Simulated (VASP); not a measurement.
# Gap, carriers and strain in Be2C, part 5 of 6

Aim: the gap of Be2C, the masses at its band edges and their response to strain. The start is a cell from a database of measured crystal structures.

VASP 6.6.1, plane waves and PAW; the level of theory is named at each step.

So far, least gap on mesh and path (eV): step 3 (bands on a dense mesh) 1.18; step 6 (bands on the mesh of the strain series) 1.18; step 8 (bands of the strained cell, strain hydrostatic -0.5 %) 1.18; step 10 (bands of the strained cell, strain hydrostatic 0.5 %) 1.17.

The database entry behind the starting cell differs from later determinations by our own check (0.1 to 0.3 % short, probably kX units), so it need not match the best structure at ambient conditions.

## 12. Bands of the strained cell, strain along x -0.5 %

Level of this step: LDA; plane waves and PAW (Be, C) (VASP).

INCAR

```
SYSTEM = Be2C
PREC = Accurate
ENCUT = 520
EDIFF = 1E-06
NELM = 100
ISMEAR = 0
SIGMA = 0.02
LREAL = .FALSE.
ALGO = Normal
GGA = CA
NBANDS = 17
LORBIT = 11
LWAVE = .FALSE.
LCHARG = .FALSE.
KPAR = 4
ISIF = 2
```

POSCAR

```
Be2C
1.0
    0.0000000000      2.1650000000      2.1650000000
    2.1541750000      0.0000000000      2.1650000000
    2.1541750000      2.1650000000      0.0000000000
Be C
2 1
Direct
    0.2500000000      0.2500000000      0.2500000000
    0.7500000000      0.7500000000      0.7500000000
    0.0000000000      0.0000000000      0.0000000000
```

KPOINTS

```
Automatic mesh
0
Gamma
12 12 12
0 0 0
```

KPOINTS_OPT

```
Line mode
16
Line-mode
Reciprocal
  0.00000000   0.00000000   0.00000000 GAMMA
  0.50000000   0.00000000   0.50000000 X

  0.50000000   0.00000000   0.50000000 X
  0.75251888   0.25251888   0.50000000 Y

  0.75251888   0.25251888   0.50000000 Y
  0.75251888   0.37625944   0.37625944 S

  0.75251888   0.37625944   0.37625944 S
  0.00000000   0.00000000   0.00000000 GAMMA

  0.00000000   0.00000000   0.00000000 GAMMA
  0.00000000  -0.50000000  -0.50000000 Z

  0.00000000  -0.50000000  -0.50000000 Z
  0.24748112  -0.37625944  -0.37625944 S1

  0.24748112  -0.37625944  -0.37625944 S1
  0.50000000   0.00000000   0.00000000 N

  0.50000000   0.00000000   0.00000000 N
  0.50000000  -0.25000000   0.25000000 P

  0.50000000  -0.25000000   0.25000000 P
  0.24748112  -0.50000000  -0.25251888 Y1

  0.24748112  -0.50000000  -0.25251888 Y1
  0.00000000  -0.50000000  -0.50000000 Z

  0.50000000   0.00000000   0.50000000 X
  0.50000000  -0.25000000   0.25000000 P
```

The projector-augmented-wave data sets are Be and C (LDA family, release 64).

The run is started by

```console
$ mpirun -np 4 vasp_std
```

Output:

```text
[... set-up lines as in an earlier step ...]
 entering main loop
       N       E                     dE             d eps       ncg     rms          rms(c)
DAV:   1     0.382008264128E+00    0.38201E+00   -0.37235E+03  5558   0.428E+02
DAV:   2    -0.201468182351E+02   -0.20529E+02   -0.19702E+02  7419   0.926E+01
DAV:   3    -0.206057250620E+02   -0.45891E+00   -0.45714E+00  6417   0.100E+01
DAV:   4    -0.206064568298E+02   -0.73177E-03   -0.73172E-03  7102   0.484E-01
[...]
DAV:   9    -0.194144893232E+02    0.48253E-03   -0.74916E-04  6639   0.125E-01    0.125E-01
DAV:  10    -0.194144760853E+02    0.13238E-04   -0.98800E-05  6395   0.467E-02    0.507E-03
DAV:  11    -0.194144757361E+02    0.34920E-06   -0.15366E-06  5747   0.633E-03
   1 F= -.19414476E+02 E0= -.19414476E+02  d E =-.101007E-59
 Start KPOINTS_OPT (optional k-point list driver)
k-point batch [1-163\176]
       N       E                     dE             ncg
DAV:   1     0.454636992393E+04   -0.46778E+05     5550
DAV:   2     0.139164036156E+04   -0.31547E+04     7296
DAV:   3     0.132565552755E+04   -0.65985E+02     6683
DAV:   4     0.132557373305E+04   -0.81794E-01     7269
DAV:   5     0.132557363815E+04   -0.94901E-04     7172
DAV:   6     0.132557363798E+04   -0.17238E-06     6427
k-point batch [164-176\176]
       N       E                     dE             ncg
DAV:   1     0.509881114604E+05   -0.46333E+04      442
DAV:   2     0.507438850562E+05   -0.24423E+03      548
DAV:   3     0.507397352157E+05   -0.41498E+01      577
DAV:   4     0.507397305187E+05   -0.46970E-02      580
DAV:   5     0.507397305144E+05   -0.43154E-05      657
DAV:   6     0.507397305144E+05   -0.50422E-08      548
```

Wall time 6.8 s (4 MPI ranks of Intel Xeon 6975P-C (Granite Rapids), shared host); peak memory 0.7 GiB; 25 s of CPU time.

Parts of OUTCAR (step 12):

```text
  Total       -0.6652929     -1.0163260     -1.0163260      0.0000000      0.0000000     -0.0000000
  in kB      -52.7833193    -80.6337494    -80.6337494      0.0000000      0.0000000     -0.0000000
  external PRESSURE =     -71.3502727 kB  Pullay stress =       0.0000000 kB

 POSITION                                       TOTAL-FORCE (eV/Angst)
 -----------------------------------------------------------------------------------
      1.07709      1.08250      1.08250         0.000000     -0.000000     -0.000000
      3.23126      3.24750      3.24750        -0.000000      0.000000      0.000000
      0.00000      0.00000      0.00000        -0.000000     -0.000000     -0.000000
 -----------------------------------------------------------------------------------
    total drift:                               -0.000000      0.000000      0.000000

  FREE ENERGIE OF THE ION-ELECTRON SYSTEM (eV)
  ---------------------------------------------------
  free  energy   TOTEN  =       -19.4144757361 eV

  energy  without entropy=      -19.4144757361  energy(sigma->0) =      -19.41447574

[... 1 part as in an earlier step ...]

[... 2 further parts left out ...]
[key lines of the parts left out:]
E-fermi :   7.8247
```

The electronic bands at the labelled points (eV, zero at the valence-band top; v1 is the highest filled band, c1 the lowest empty one):

```csv
point,v3,v2,v1,c1,c2,c3,c4
Γ,-0.04,-0.04,0.00,3.95,4.03,4.03,6.89
X,-6.76,-4.79,-4.76,1.17,5.84,13.02,13.19
Y,-6.34,-5.92,-5.88,5.63,8.08,9.37,9.59
S,-6.89,-6.24,-4.10,3.22,8.18,11.50,11.51
Γ,-0.04,-0.04,0.00,3.95,4.03,4.03,6.89
Z,-6.70,-4.82,-4.82,1.10,5.74,13.12,13.12
S1,-6.89,-6.24,-4.10,3.22,8.18,11.50,11.51
N,-8.74,-1.91,-1.85,4.87,4.93,7.15,9.72
P,-6.33,-5.92,-5.92,5.70,8.22,9.57,9.57
Y1,-6.34,-5.92,-5.88,5.63,8.08,9.37,9.59
Z,-6.70,-4.82,-4.82,1.10,5.74,13.12,13.12
jump to X,-6.76,-4.79,-4.76,1.17,5.84,13.02,13.19
P,-6.33,-5.92,-5.92,5.70,8.22,9.57,9.57
```

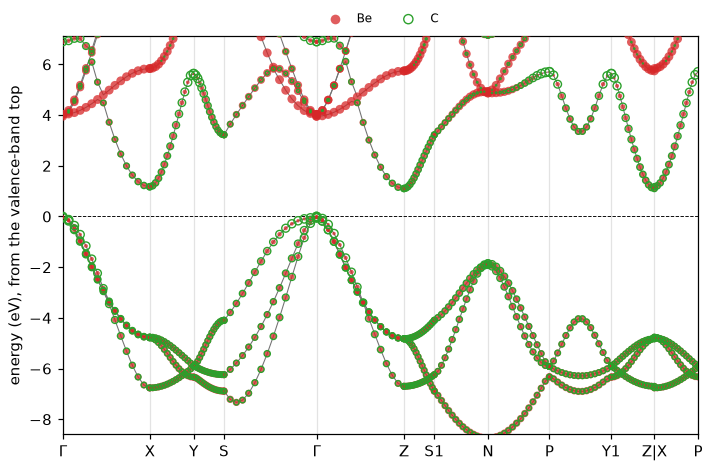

Electronic bands along the path; dots are coloured as in the legend, and their area grows with the weight.

For the least gap on mesh and path, step 6 gave 1.18 eV; this run, with strain along x -0.5 %, gives 1.10 eV.

## 13. Strained cell, atoms relaxed, strain along x 0.5 %

INCAR, as its differences from that of step 12:

```diff
@@ -10,3 +10,3 @@
 GGA = CA
-NBANDS = 17
+NBANDS = 10
 LORBIT = 11
@@ -15,2 +15,5 @@
 KPAR = 4
+IBRION = 2
+NSW = 30
 ISIF = 2
+EDIFFG = -0.003
```

POSCAR

```
Be2C
1.0
    0.0000000000      2.1650000000      2.1650000000
    2.1758250000      0.0000000000      2.1650000000
    2.1758250000      2.1650000000      0.0000000000
Be C
2 1
Direct
    0.2500000000      0.2500000000      0.2500000000
    0.7500000000      0.7500000000      0.7500000000
    0.0000000000      0.0000000000      0.0000000000
```

KPOINTS is that of step 12.

The run is started by

```console
$ mpirun -np 4 vasp_std
```

Output:

```text
[... set-up lines as in an earlier step ...]
 entering main loop
       N       E                     dE             d eps       ncg     rms          rms(c)
DAV:   1    -0.103604433151E+00   -0.10360E+00   -0.40171E+03  3260   0.729E+02
DAV:   2    -0.199896948844E+02   -0.19886E+02   -0.18717E+02  4356   0.109E+02
DAV:   3    -0.205817270289E+02   -0.59203E+00   -0.59044E+00  4142   0.163E+01
DAV:   4    -0.205838934599E+02   -0.21664E-02   -0.21660E-02  3872   0.103E+00
[...]
DAV:   9    -0.194043304624E+02    0.25618E-03   -0.62296E-04  3744   0.152E-01    0.106E-01
DAV:  10    -0.194043281627E+02    0.22998E-05   -0.87527E-05  4172   0.652E-02    0.644E-03
DAV:  11    -0.194043274024E+02    0.76025E-06   -0.41602E-06  3714   0.122E-02
   1 F= -.19404327E+02 E0= -.19404327E+02  d E =-.194043E+02
[...]
reached required accuracy - stopping structural energy minimisation
```

Run time: 3.2 s. Hardware: 4 MPI ranks; peak memory 0.52 GiB.

Parts of OUTCAR (step 13):

```text
  Total       -1.3783734     -1.0293867     -1.0293867     -0.0000000      0.0000000     -0.0000000
  in kB     -108.2698962    -80.8573251    -80.8573251     -0.0000000      0.0000000     -0.0000000
  external PRESSURE =     -89.9948488 kB  Pullay stress =       0.0000000 kB

 POSITION                                       TOTAL-FORCE (eV/Angst)
 -----------------------------------------------------------------------------------
      1.08791      1.08250      1.08250        -0.000000      0.000000      0.000000
      3.26374      3.24750      3.24750         0.000000     -0.000000     -0.000000
      0.00000      0.00000      0.00000        -0.000000     -0.000000     -0.000000
 -----------------------------------------------------------------------------------
    total drift:                               -0.000000     -0.000000      0.000000

  FREE ENERGIE OF THE ION-ELECTRON SYSTEM (eV)
  ---------------------------------------------------
  free  energy   TOTEN  =       -19.4043274024 eV

  energy  without entropy=      -19.4043274024  energy(sigma->0) =      -19.40432740

[... 2 parts as in an earlier step ...]

[... 2 further parts left out ...]
[key lines of the parts left out:]
E-fermi :   7.5726
```

The forces vanish from the start, and no atom moves.

## 14. Bands of the strained cell, strain along x 0.5 %

INCAR, as its differences from that of step 13:

```diff
@@ -10,3 +10,3 @@
 GGA = CA
-NBANDS = 10
+NBANDS = 17
 LORBIT = 11
@@ -15,5 +15,2 @@
 KPAR = 4
-IBRION = 2
-NSW = 30
 ISIF = 2
-EDIFFG = -0.003
```

POSCAR is that of step 13.

KPOINTS is that of step 13.

KPOINTS_OPT

```
Line mode
16
Line-mode
Reciprocal
  0.00000000   0.00000000   0.00000000 GAMMA
  0.50000000   0.00000000   0.50000000 X

  0.50000000   0.00000000   0.50000000 X
  0.25248137  -0.24751863   0.50000000 Y

  0.25248137  -0.24751863   0.50000000 Y
  0.00000000  -0.37375931   0.37375931 S

  0.00000000  -0.37375931   0.37375931 S
  0.00000000   0.00000000   0.00000000 GAMMA

  0.00000000   0.00000000   0.00000000 GAMMA
  0.00000000   0.50000000   0.50000000 Z

  0.00000000   0.50000000   0.50000000 Z
  0.00000000   0.37375931   0.62624069 S1

  0.00000000   0.37375931   0.62624069 S1
  0.00000000   0.00000000   0.50000000 N

  0.00000000   0.00000000   0.50000000 N
  0.50000000   0.25000000   0.75000000 P

  0.50000000   0.25000000   0.75000000 P
  0.25248137   0.50000000   0.75248137 Y1

  0.25248137   0.50000000   0.75248137 Y1
  0.00000000   0.50000000   0.50000000 Z

  0.50000000   0.00000000   0.50000000 X
  0.50000000   0.25000000   0.75000000 P
```

The run is started by

```console
$ mpirun -np 4 vasp_std
```

Output:

```text
[... set-up lines as in an earlier step ...]
 entering main loop
       N       E                     dE             d eps       ncg     rms          rms(c)
DAV:   1     0.343534991933E+00    0.34353E+00   -0.36632E+03  5550   0.427E+02
DAV:   2    -0.201209562439E+02   -0.20464E+02   -0.19503E+02  7516   0.921E+01
DAV:   3    -0.205831957790E+02   -0.46224E+00   -0.46059E+00  6336   0.100E+01
DAV:   4    -0.205838975222E+02   -0.70174E-03   -0.70170E-03  7228   0.475E-01
[...]
DAV:   9    -0.194043419473E+02    0.49687E-03   -0.77071E-04  6688   0.126E-01    0.126E-01
DAV:  10    -0.194043277723E+02    0.14175E-04   -0.10372E-04  6407   0.476E-02    0.508E-03
DAV:  11    -0.194043274230E+02    0.34929E-06   -0.15447E-06  5726   0.640E-03
   1 F= -.19404327E+02 E0= -.19404327E+02  d E =-.250381E-58
 Start KPOINTS_OPT (optional k-point list driver)
k-point batch [1-163\176]
       N       E                     dE             ncg
DAV:   1     0.436986125623E+04   -0.47167E+05     5558
DAV:   2     0.131367741235E+04   -0.30562E+04     7363
DAV:   3     0.125036869951E+04   -0.63309E+02     6453
DAV:   4     0.125029020139E+04   -0.78498E-01     7635
DAV:   5     0.125029011537E+04   -0.86025E-04     6878
DAV:   6     0.125029011523E+04   -0.14044E-06     6607
k-point batch [164-176\176]
       N       E                     dE             ncg
DAV:   1     0.521733185362E+05   -0.52372E+04      442
DAV:   2     0.519323573683E+05   -0.24096E+03      568
DAV:   3     0.519281303791E+05   -0.42270E+01      554
DAV:   4     0.519281258746E+05   -0.45045E-02      603
DAV:   5     0.519281258703E+05   -0.42532E-05      598
DAV:   6     0.519281258703E+05   -0.49768E-08      563
```

The job ended after 8.2 s (4 MPI ranks; peak memory 0.7 GiB).

Parts of OUTCAR (step 14):

```text
  Total       -1.3794355     -1.0304528     -1.0304528     -0.0000000      0.0000000     -0.0000000
  in kB     -108.3533210    -80.9410639    -80.9410639     -0.0000000      0.0000000     -0.0000000
  external PRESSURE =     -90.0784829 kB  Pullay stress =       0.0000000 kB

 POSITION                                       TOTAL-FORCE (eV/Angst)
 -----------------------------------------------------------------------------------
      1.08791      1.08250      1.08250         0.000000     -0.000000     -0.000000
      3.26374      3.24750      3.24750        -0.000000      0.000000      0.000000
      0.00000      0.00000      0.00000         0.000000      0.000000     -0.000000
 -----------------------------------------------------------------------------------
    total drift:                               -0.000000      0.000000     -0.000000

  FREE ENERGIE OF THE ION-ELECTRON SYSTEM (eV)
  ---------------------------------------------------
  free  energy   TOTEN  =       -19.4043274230 eV

  energy  without entropy=      -19.4043274230  energy(sigma->0) =      -19.40432742

[... 2 parts as in an earlier step ...]

[... 1 further part left out ...]
[key lines of the parts left out:]
E-fermi :   7.7119
```

Within 0.02 Å the cell has space group Fm-3m; at a tight tolerance a small distortion makes it I4/mmm.

## 15. Deformation of the gap

This step: gap under strain, LDA; plane waves and PAW (VASP 6.6.1).

The slopes are differences of the gaps above.

No new run; the numbers come from the runs before.

Linear strain along the axis, or along all three; slopes differ where strain splits an edge or moves it to another point. Gap under strain:

```csv
strain,gap at -0.5 % (eV),gap unstrained (eV),gap at +0.5 % (eV),slope under compression (eV per unit strain),slope under tension (eV per unit strain)
hydrostatic,1.184,1.176,1.169,-1.52,-1.52
along x,1.104,1.176,1.137,14.42,-7.9
```

## 16. Orbitals for bands with HSE06

This step: PBE; plane waves and PAW (Be, C) (VASP 6.6.1).

The hybrid starts from PBE orbitals, which saves many expensive cycles.

INCAR

```
SYSTEM = Be2C
PREC = Accurate
ENCUT = 520
EDIFF = 1E-05
NELM = 100
ISMEAR = 0
SIGMA = 0.02
LREAL = .FALSE.
ALGO = Normal
GGA = PE
NBANDS = 10
LORBIT = 11
LWAVE = .TRUE.
LCHARG = .FALSE.
KPAR = 4
```

POSCAR

```
Be2C
1.0
    0.0000000000      2.1650000000      2.1650000000
    2.1650000000      0.0000000000      2.1650000000
    2.1650000000      2.1650000000      0.0000000000
Be C
2 1
Direct
    0.2500000000      0.2500000000      0.2500000000
    0.7500000000      0.7500000000      0.7500000000
    0.0000000000      0.0000000000      0.0000000000
```

KPOINTS

```
Automatic mesh
0
Gamma
6 6 6
0 0 0
```

The run is started by

```console
$ mpirun -np 4 vasp_std
```

Output:

```text
[banner, memory and clock lines left out]
running    4 mpi-ranks, on    1 nodes
 distrk:  each k-point on    1 cores,    4 groups
 distr:  one band on    1 cores,    1 groups

 POSCAR found type information on POSCAR BeC
 POSCAR found :  2 types and       3 ions
|                                                                             |
|               ----> ADVICE to this user running VASP <----                  |
|                                                                             |
|     You enforced a specific xc type in the INCAR file but a different       |
|     [... a line on the potential file left out ...]
|     I HOPE YOU KNOW WHAT YOU ARE DOING!                                     |
|                                                                             |

 LDA part: xc-table for (Slater+PW92), standard interpolation
 POSCAR, INCAR and KPOINTS ok, starting setup
 FFT: planning ... GRIDC
 FFT: planning ... GRID_SOFT
 FFT: planning ... GRID
 WAVECAR not read
 entering main loop
       N       E                     dE             d eps       ncg     rms          rms(c)
DAV:   1    -0.351989032816E+00   -0.35199E+00   -0.43402E+03   320   0.752E+02
DAV:   2    -0.180478210219E+02   -0.17696E+02   -0.16785E+02   438   0.105E+02
DAV:   3    -0.185728067523E+02   -0.52499E+00   -0.52328E+00   418   0.156E+01
DAV:   4    -0.185745575699E+02   -0.17508E-02   -0.17501E-02   372   0.944E-01
DAV:   5    -0.185745616004E+02   -0.40306E-05   -0.40305E-05   396   0.428E-02    0.550E+00
DAV:   6    -0.174800887574E+02    0.10945E+01   -0.32780E+00   328   0.937E+00    0.220E+00
DAV:   7    -0.174265199288E+02    0.53569E-01   -0.19808E-01   404   0.304E+00    0.131E+00
DAV:   8    -0.174168206344E+02    0.96993E-02   -0.11666E-02   328   0.109E+00    0.234E-01
DAV:   9    -0.174165705350E+02    0.25010E-03   -0.47459E-04   364   0.132E-01    0.124E-01
DAV:  10    -0.174165901997E+02   -0.19665E-04   -0.17781E-04   350   0.894E-02    0.113E-02
DAV:  11    -0.174165905603E+02   -0.36062E-06   -0.19920E-05   330   0.254E-02
   1 F= -.17416591E+02 E0= -.17416591E+02  d E =-.585506E-27
 writing wavefunctions
```

It took 1.6 s on 4 MPI ranks; peak memory 0.46 GiB.

OUTCAR, selected parts (step 16):

```text
   k-points           NKPTS =     16   k-points in BZ     NKDIM =     16   number of bands    NBANDS=     10

   NELECT =       8.0000    total number of electrons

 E-fermi :   7.8757

 k-point     1 :       0.0000    0.0000    0.0000
  band No.  band energies     occupation
      1      -7.2980      2.00000
      2       7.7288      2.00000
      3       7.7288      2.00000
      4       7.7288      2.00000
      5      11.8553      0.00000
      6      11.8553      0.00000
      7      11.8553      0.00000
      8      14.4662      0.00000
      9      20.8801      0.00000
    ...

  Total       -0.0864408     -0.0864408     -0.0864408      0.0000000      0.0000000     -0.0000000
  in kB       -6.8237871     -6.8237871     -6.8237871      0.0000000      0.0000000     -0.0000000
  external PRESSURE =      -6.8237871 kB  Pullay stress =       0.0000000 kB

 POSITION                                       TOTAL-FORCE (eV/Angst)
 -----------------------------------------------------------------------------------
      1.08250      1.08250      1.08250        -0.000000     -0.000000     -0.000000
      3.24750      3.24750      3.24750         0.000000      0.000000     -0.000000
      0.00000      0.00000      0.00000         0.000000      0.000000      0.000000
 -----------------------------------------------------------------------------------
    total drift:                               -0.000000     -0.000000      0.000000

  FREE ENERGIE OF THE ION-ELECTRON SYSTEM (eV)
  ---------------------------------------------------
  free  energy   TOTEN  =       -17.4165905603 eV

  energy  without entropy=      -17.4165905603  energy(sigma->0) =      -17.41659056

[... 6 parts as in an earlier step ...]

[... 10 further parts left out ...]
```

The PAW data sets were made with LDA, a small mismatch for this functional.

A gap read on the k-mesh alone can miss the band edges.

Numbers from this step:

- bands: 10
- irreducible k-points: 16
- symmetry operations: 48
- free energy (TOTEN): -17.42 eV
- Fermi energy: 7.876 eV
- pressure: -0.6824 GPa
- gap on the k-mesh: 1.153 eV
- least direct gap on the k-mesh: 4.127 eV

At this level the gap is 1.15 eV on the k-mesh of the self-consistent run, which can miss the band edges.

[end of part 5 of 6]

[Lines on the potential files, build, host, timing and source positions are cut from VASP's logs without a mark.]

[Logs are printed without paths, hosts, clocks, repeated set-up lines and the standing remarks that a program may print on its own settings, such as how far it seeks lower states.]

[Hosts, paths, dates, database ids (printed as entryN), source tags and the programs' standing remarks are cut or masked in the printed files.]

[In band tables of VASP the shares of atoms and orbitals are scaled to a sum of 1 inside the atoms' spheres.]
